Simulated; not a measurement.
# ZrO2 (Fm-3m): refractive index against wavelength

The refractive index of ZrO2 (Fm-3m) below the direct gap (3.84 eV on the mesh) is read from one computed spectrum, n = √(Re ε).

Symmetry: Fm-3m, No. 225, cubic system. Conventional cell: a = 5.070 Å, b = 5.070 Å, c = 5.070 Å, α = 90.00°, β = 90.00°, γ = 90.00°. Around Zr on site a lie 8 O at 2.20 Å. O on site c is surrounded by 4 Zr at 2.20 Å.

Method: PBE, independent particles, k-mesh 8×8×8 with interpolation inside its cells, Gaussian parameter 0.1 eV.

Launch of the response step: `dft run input.yaml --threads 4 --pin off --max-ram 8192MiB --backend cpu --events-out ev --progress --plain --runs-dir out`. The run took 3 s, on 4 threads of Intel(R) Xeon(R) Platinum 8375C CPU @ 2.90GHz (Ice Lake) (shared host).

```tsv
wavelength (nm)	photon energy E (eV)	n
1310	0.946	2.4467
1064	1.165	2.4559
850	1.459	?
700	1.771	2.4939
633	1.959	2.5100
532	2.331	2.5495
450	2.755	2.6113
```

In the single-oscillator model n² − 1 = E₀E_d/(E₀² − E²), so 1/(n² − 1) = E₀/E_d − E²/(E₀E_d) is linear in E².

Working, on the rows shown:

| x = E² (eV²) | y = 1/(n² − 1) |
| --- | --- |
| 0.895757 | 0.200548 |
| 1.35784 | 0.19875 |
| 3.13716 | 0.191588 |
| 3.83641 | 0.188676 |
| 5.43137 | 0.18182 |
| 7.59115 | 0.171854 |

Means: x̄ = 3.7083, ȳ = 0.18887. Σ(x − x̄)(y − ȳ) = -0.1359, Σ(x − x̄)² = 31.82. Slope = -0.1359 / 31.82 = -0.004269; intercept = ȳ − slope · x̄ = 0.2047. Turned back into n, the line misses the rows shown by at most 0.0029.

Question: What does the fit predict for the withheld row, and how well does it do?

Answer: At x = 2.1276 the line gives y = 0.19562, that is 2.4722. The run gave 2.4719, so the interpolation is off by 0.00033, 0.2 % of the range in the table.

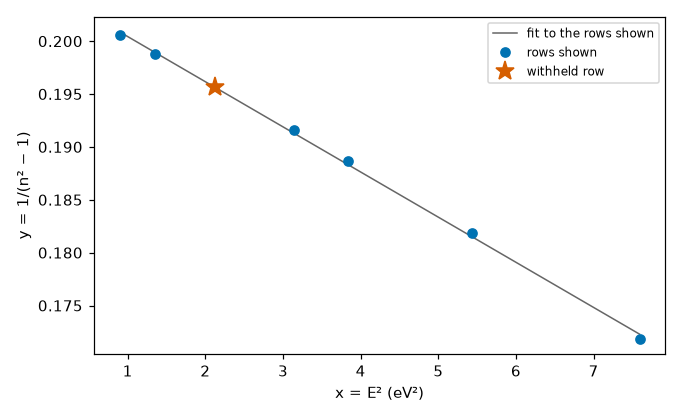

Refitted with all rows, the slope is -0.004272 and the intercept 0.20472. These give E₀ = √(intercept/−slope) = 6.92 eV and E_d = E₀/intercept = 33.8 eV; E₀ is 1.8 times the direct gap. The electronic limit at long wavelengths, without lattice vibrations, is n = √(1 + 1/intercept) = 2.426. The cell comes from an older database entry, whose edges can be off by a per cent or so. Excitons are left out and so are local fields; PBE gaps are as a rule too small. Spin-orbit coupling is left out.

[Logs are printed without paths, hosts, clocks, repeated set-up lines and the standing remarks that a program may print on its own settings, such as how far it seeks lower states.]
